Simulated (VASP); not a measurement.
# CoSi₂: zone-centre modes as displacements

CoSi₂ (space group Fm3̄m, No. 225), a = 5.275 Å. The arrows show how the atoms move in two of the vibrations at the zone centre; half a period later all arrows turn round. Modes computed with LDA in VASP (14 × 14 × 14 k-points), at the computed lattice constants.

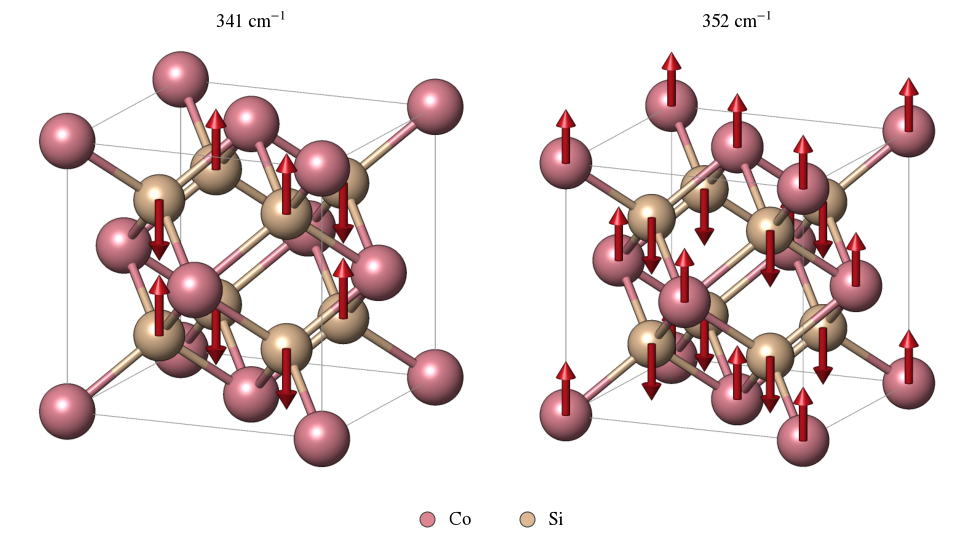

The mode at 341 cm⁻¹ is threefold, so the motion can also point elsewhere; in it only Si atoms move. The mode at 352 cm⁻¹ is threefold, so the motion can also point elsewhere; in it Si has 51 % of the kinetic energy.

The run is spin-polarised.

Cost of the run (VASP, DFPT phonons, LDA, spin-polarised, CoSi2, 3 atoms, k-mesh 14×14×14, cutoff 500 eV): 2.9 min of wall time on 4 MPI ranks of Intel Xeon 6975P-C (Granite Rapids), shared host.
